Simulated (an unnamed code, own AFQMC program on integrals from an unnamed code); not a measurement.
**Ge2H3 (doublet): quantum Monte Carlo beside coupled cluster, cc-pVQZ**

How near does AFQMC come to the top of the ladder for Ge2H3 (doublet)?

The runs use the unnamed code, Gaussian basis, and an in-house AFQMC program on its integrals; all values are calculated; cc-pVQZ, frozen cores.

The runs, in order: PBE (unrestricted); CCSD(T) on UHF; r2SCAN (unrestricted); PBE0 (unrestricted); B3LYP (unrestricted); wB97M-V (unrestricted); B2PLYP (unrestricted); Phaseless AFQMC, CISD trial on UHF; Phaseless AFQMC, single-determinant trial on UHF.

1 further run of the same task is left out (it didn't finish).

### Step 1. The system

The geometry is a PBE0/def2-TZVP stationary point (not a proven minimum). No spin-orbit coupling is included. The filled d shell of Ge may be among the frozen orbitals whatever the setting's name suggests; the logs give the count.

5 atoms, charge 0, spin multiplicity 2.

Atoms are counted from 1 here; the program's logs count them from 0.

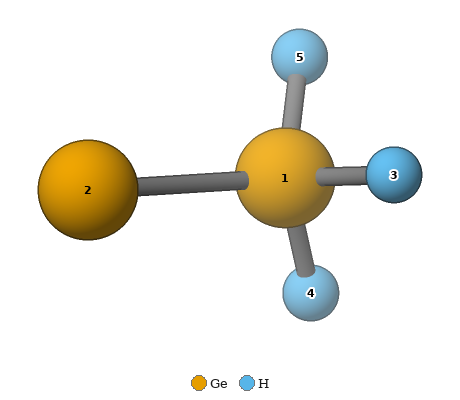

The geometry (germanium amber, hydrogen blue); atoms are numbered from 1 in the order of the file.

### Step 2. PBE (unrestricted)

in.yaml

```yaml
crystal:
  periodic: [false, false, false]
  atoms:
    - {symbol: Ge, position_ang: [-0.001989, 0.000001, 1.207499]}
    - {symbol: Ge, position_ang: [-0.001381, -0.000001, -1.281547]}
    - {symbol: H, position_ang: [1.500233, -0.000013, 1.588157]}
    - {symbol: H, position_ang: [-0.628647, 1.243483, 1.874144]}
    - {symbol: H, position_ang: [-0.628670, -1.243469, 1.874145]}
basis:
  gaussian: {orbitals: cc-pVQZ}
magnetization: {spin_polarized: true, initial_magnetization: 1}
hamiltonian: {xc: {name: PBE}}
output: {orbitals: {seedname: orbitals}}
```

Run with:

```sh
> dft run in.yaml --threads 1 --pin off --events-out ev --progress --plain --max-ram 5632MiB --backend cpu
```

Log:

```text
Functional definition: PBE
  name "PBE"
  cite "Perdew, Burke & Ernzerhof, Phys. Rev. Lett. 77, 3865 (1996) doi:10.1103/PhysRevLett.77.3865"
  parent pbe
  parameter kappa = 0.804
  parameter beta = 0.06672455060314922
  exchange = pbe_x(kappa = kappa, mu = beta*pi^2/3)
  correlation = pbe_c(beta = beta)
991 factors; their error is unknown
mean field evaluation 1: about -113066.7513 eV, gradient 2.1e1 eV
mean field evaluation 2: about -113063.8700 eV, gradient 2.7e1 eV
mean field evaluation 4: about -113068.6187 eV, gradient 1.8e0 eV
mean field evaluation 8: about -113068.6230 eV, gradient 3.3e-2 eV
mean field evaluation 16: about -113068.6179 eV, gradient 1.9e-5 eV
mean field evaluation 32: about -113068.5596 eV, gradient 4.0e-4 eV
mean field evaluation 64: about -113068.6179 eV, gradient 9.9e-6 eV
mean field -113068.61791259 eV, -4155.1950676256 hartree, gradient 9.9e-6 eV, S^2 0.753179; 6 other end points of the search recorded, 0 dependent functions left out
reference -113068.61795909 eV, -4155.1950693348 hartree; 34, 33 occupied and 192, 193 virtual orbitals, 991 factors
Total energy: -113068.61795909 eV, -4155.1950693348 hartree
```

Run time: 29 s. Hardware: 1 thread of AMD EPYC 7R13 (Zen 3), shared host; peak memory 0.73 GiB.

From the report: ⟨S²⟩ of the determinant 0.753 (pure doublet: 0.75).

### Step 3. CCSD(T) on UHF

in.yaml: that of step 2 with these lines changed.

```diff
@@ -11,3 +11,2 @@
 magnetization: {spin_polarized: true, initial_magnetization: 1}
-hamiltonian: {xc: {name: PBE}}
-output: {orbitals: {seedname: orbitals}}
+correlation: {method: ccsd_t, electrons: outside_noble_gas, hamiltonian_folder: ham}
```

Run with:

```sh
> dft run in.yaml --threads 1 --pin off --events-out ev --progress --plain --max-ram 16896MiB --backend cuda --devices 0, --max-vram 18GiB
```

Log:

```text
Functional definition: HF
  name "HF"
  cite "Fock, Z. Phys. 61, 126 (1930) doi:10.1007/BF01340294"
  parent pbe
  exchange = exact_x
  correlation = 0
1376 factors; integrals over basis functions are off by at most 9.3e-4 eV
mean field evaluation 1: about -112994.7022 eV, gradient 8.6e0 eV
mean field evaluation 2: about -112994.7025 eV, gradient 8.6e0 eV
mean field evaluation 4: about -112995.8625 eV, gradient 1.7e0 eV
mean field evaluation 8: about -112995.8867 eV, gradient 5.8e-2 eV
mean field evaluation 16: about -112995.8868 eV, gradient 1.0e-2 eV
mean field evaluation 32: about -112995.8622 eV, gradient 1.7e0 eV
mean field evaluation 64: about -112995.8864 eV, gradient 1.2e-3 eV
mean field evaluation 96: about -112995.8205 eV, gradient 8.6e-1 eV
mean field evaluation 128: about -112995.8864 eV, gradient 6.8e-4 eV
mean field evaluation 160: about -112995.8481 eV, gradient 4.5e-1 eV
mean field evaluation 192: about -112995.8305 eV, gradient 4.0e-6 eV
mean field evaluation 224: about -112995.8872 eV, gradient 6.6e-2 eV
mean field evaluation 256: about -112994.5366 eV, gradient 8.2e-4 eV
mean field evaluation 288: about -112994.4877 eV, gradient 1.2e-3 eV
mean field evaluation 320: about -112993.3641 eV, gradient 7.6e-2 eV
mean field evaluation 352: about -112994.5366 eV, gradient 6.3e-3 eV
mean field evaluation 384: about -112994.4771 eV, gradient 4.3e-3 eV
mean field evaluation 416: about -112993.2392 eV, gradient 1.8e-3 eV
mean field evaluation 448: about -112994.5369 eV, gradient 1.9e-1 eV
mean field evaluation 480: about -112994.4815 eV, gradient 2.0e-1 eV
mean field evaluation 512: about -112993.2409 eV, gradient 2.3e-1 eV
mean field -112995.88894969 eV, -4152.5223275366 hartree, gradient 1.7e-6 eV, S^2 0.824782; 16 other end points of the search recorded, 0 dependent functions left out
determinant -112995.88894969 eV, -4152.5223275366 hartree, with singles and doubles -113002.69505814 eV, -4152.7724474087 hartree
determinant -112995.88641718 eV, -4152.5222344686 hartree, with singles and doubles -113002.70245224 eV, -4152.7727191371 hartree
determinant -112995.83049349 eV, -4152.5201793110 hartree, with singles and doubles -113002.65214182 eV, -4152.7708702632 hartree
determinant -112994.53655961 eV, -4152.4726281179 hartree, with singles and doubles -113000.93448196 eV, -4152.7077474275 hartree
determinant -112994.48766541 eV, -4152.4708312892 hartree, with singles and doubles -113000.95444809 eV, -4152.7084811693 hartree
determinant -112994.47711447 eV, -4152.4704435494 hartree, with singles and doubles -113000.94955351 eV, -4152.7083012967 hartree
determinant -112993.36450714 eV, -4152.4295559843 hartree, with singles and doubles -113000.26265298 eV, -4152.6830581680 hartree
determinant -112993.23917607 eV, -4152.4249501522 hartree, with singles and doubles -113000.14111098 eV, -4152.6785915817 hartree
determinant -112995.88894969 eV, -4152.5223275366 hartree, with singles and doubles -113002.45702088 eV, -4152.7636997011 hartree
determinant -112995.88641718 eV, -4152.5222344686 hartree, with singles and doubles -113002.45859223 eV, -4152.7637574471 hartree
determinant -112995.83049349 eV, -4152.5201793110 hartree, with singles and doubles -113002.40280329 eV, -4152.7617072414 hartree
mean field evaluation 544: about -112995.8864 eV, gradient 2.9e-4 eV
mean field evaluation 576: about -112995.8885 eV, gradient 9.9e-2 eV
28 core orbitals not correlated: weight in the atoms' cores, before any rotation towards them, 1.000 or more for the frozen orbitals, at most 0.000 for the correlated occupied ones
reference -112995.88894969 eV, -4152.5223275366 hartree; 6, 5 occupied and 192, 193 virtual orbitals, 1376 factors
second order -5.54403752 eV of doubles, -0.00000000 eV of singles
cycle   1  -6.56807092 eV  change    2.8e-7 eV  update   4.9e-6
perturbative correction -0.23953558 eV, -0.0088027703 hartree
Total energy: -113002.69655619 eV, -4152.7725024611 hartree
```

Run time: 30 s. Hardware: 1 × NVIDIA H100 80GB HBM3 with 1 thread of AMD EPYC 7R13 (Zen 3), shared host; peak host memory 1.1 GiB.

From the report: ⟨S²⟩ of the determinant 0.825 (pure doublet: 0.75); correlation -6.8076 eV; T1 0.035; largest double amplitude 0.06.

This run also writes the integrals to the folder ham.

### Step 4. r2SCAN (unrestricted)

in.yaml: that of step 3 with these lines changed.

```diff
@@ -11,2 +11,2 @@
 magnetization: {spin_polarized: true, initial_magnetization: 1}
-correlation: {method: ccsd_t, electrons: outside_noble_gas, hamiltonian_folder: ham}
+hamiltonian: {xc: {name: r2SCAN}}
```

Run with:

```sh
> dft run in.yaml --threads 1 --pin off --events-out ev --progress --plain --max-ram 5632MiB --backend cpu
```

Log:

```text
Functional definition: r2SCAN
  name "r2SCAN"
  cite "Furness, Kaplan, Ning, Perdew & Sun, J. Phys. Chem. Lett. 11, 8208 (2020) doi:10.1021/acs.jpclett.0c02405"
  cite "Furness, Kaplan, Ning, Perdew & Sun, J. Phys. Chem. Lett. 11, 9248 (2020) doi:10.1021/acs.jpclett.0c03077"
  parent r2scan
  parameter k0 = 0.174
  parameter k1 = 0.065
  parameter a1 = 4.9479
  exchange = r2scan_x(k0 = k0, k1 = k1, a1 = a1)
  correlation = r2scan_c
991 factors; their error is unknown
mean field evaluation 1: about -113083.9917 eV, gradient 1.6e1 eV
mean field evaluation 2: about -113083.3062 eV, gradient 1.7e1 eV
mean field evaluation 4: about -113085.3071 eV, gradient 1.1e0 eV
mean field evaluation 8: about -113085.3131 eV, gradient 2.6e-2 eV
mean field evaluation 16: about -113085.3080 eV, gradient 6.6e-4 eV
mean field evaluation 32: about -113085.2475 eV, gradient 1.8e-1 eV
mean field -113085.30800741 eV, -4155.8084172973 hartree, gradient 6.4e-6 eV, S^2 0.756748; 6 other end points of the search recorded, 0 dependent functions left out
reference -113085.30802731 eV, -4155.8084180289 hartree; 34, 33 occupied and 192, 193 virtual orbitals, 991 factors
Total energy: -113085.30802731 eV, -4155.8084180289 hartree
```

Run time: 61 s. Hardware: 1 thread of AMD EPYC 7R13 (Zen 3), shared host; peak memory 0.73 GiB.

From the report: ⟨S²⟩ of the determinant 0.757 (pure doublet: 0.75).

### Step 5. PBE0 (unrestricted)

in.yaml: that of step 4 with these lines changed.

```diff
@@ -11,2 +11,3 @@
 magnetization: {spin_polarized: true, initial_magnetization: 1}
-hamiltonian: {xc: {name: r2SCAN}}
+hamiltonian: {xc: {name: PBE0}}
+output: {orbitals: {seedname: orbitals}}
```

Same command.

Log:

```text
Functional definition: PBE0
  name "PBE0"
  cite "Adamo & Barone, J. Chem. Phys. 110, 6158 (1999) doi:10.1063/1.478522"
  cite "Perdew, Burke & Ernzerhof, Phys. Rev. Lett. 77, 3865 (1996) doi:10.1103/PhysRevLett.77.3865"
  parent pbe
  parameter a = 0.25
  parameter kappa = 0.804
  parameter beta = 0.06672455060314922
  exchange = (1 - a)*pbe_x(kappa = kappa, mu = beta*pi^2/3) + a*exact_x
  correlation = pbe_c(beta = beta)
1147 factors; their error is unknown
mean field evaluation 1: about -113070.2206 eV, gradient 1.4e1 eV
mean field evaluation 2: about -113070.4987 eV, gradient 1.2e1 eV
mean field evaluation 4: about -113071.2237 eV, gradient 6.6e-1 eV
mean field evaluation 8: about -113071.6077 eV, gradient 2.6e-1 eV
mean field evaluation 16: about -113071.6078 eV, gradient 7.0e-4 eV
mean field evaluation 32: about -113071.5974 eV, gradient 9.1e-1 eV
mean field -113071.60778561 eV, -4155.3049434327 hartree, gradient 5.5e-6 eV, S^2 0.754506; 3 other end points of the search recorded, 0 dependent functions left out
reference -113071.60782038 eV, -4155.3049447106 hartree; 34, 33 occupied and 192, 193 virtual orbitals, 1147 factors
Total energy: -113071.60782038 eV, -4155.3049447106 hartree
```

It took 38 s on 1 thread of AMD EPYC 7R13 (Zen 3), shared host; peak memory 3.4 GiB.

From the report: ⟨S²⟩ of the determinant 0.755 (pure doublet: 0.75).

### Step 6. B3LYP (unrestricted)

in.yaml: that of step 5 with these lines changed.

```diff
@@ -11,3 +11,2 @@
 magnetization: {spin_polarized: true, initial_magnetization: 1}
-hamiltonian: {xc: {name: PBE0}}
-output: {orbitals: {seedname: orbitals}}
+hamiltonian: {xc: {name: B3LYP}}
```

The command is unchanged.

Log:

```text
Functional definition: B3LYP
  name "B3LYP"
  cite "Stephens, Devlin, Chabalowski & Frisch, J. Phys. Chem. 98, 11623 (1994) doi:10.1021/j100096a001"
  cite "Becke, Phys. Rev. A 38, 3098 (1988) doi:10.1103/PhysRevA.38.3098"
  cite "Lee, Yang & Parr, Phys. Rev. B 37, 785 (1988) doi:10.1103/PhysRevB.37.785"
  cite "Vosko, Wilk & Nusair, Can. J. Phys. 58, 1200 (1980) doi:10.1139/p80-159"
  parameter a0 = 0.2
  parameter ax = 0.72
  parameter ac = 0.81
  exchange = (1 - a0 - ax)*slater_x + ax*b88_x + a0*exact_x
  correlation = (1 - ac)*vwn_rpa_c + ac*lyp_c
1147 factors; their error is unknown
mean field evaluation 1: about -113087.1504 eV, gradient 1.6e1 eV
mean field evaluation 2: about -113087.2972 eV, gradient 1.5e1 eV
mean field evaluation 4: about -113088.3741 eV, gradient 7.9e-1 eV
mean field evaluation 8: about -113088.6805 eV, gradient 2.2e-1 eV
mean field evaluation 16: about -113088.6806 eV, gradient 3.2e-4 eV
mean field evaluation 32: about -113088.6243 eV, gradient 1.0e-6 eV
mean field -113088.68056686 eV, -4155.9323565712 hartree, gradient 9.8e-6 eV, S^2 0.752874; 6 other end points of the search recorded, 0 dependent functions left out
reference -113088.68081639 eV, -4155.9323657412 hartree; 34, 33 occupied and 192, 193 virtual orbitals, 1147 factors
Total energy: -113088.68081639 eV, -4155.9323657412 hartree
```

It took 60 s on 1 thread of AMD EPYC 7R13 (Zen 3), shared host; peak memory 3.4 GiB.

From the report: ⟨S²⟩ of the determinant 0.753 (pure doublet: 0.75).

[end of part 1 of 2]
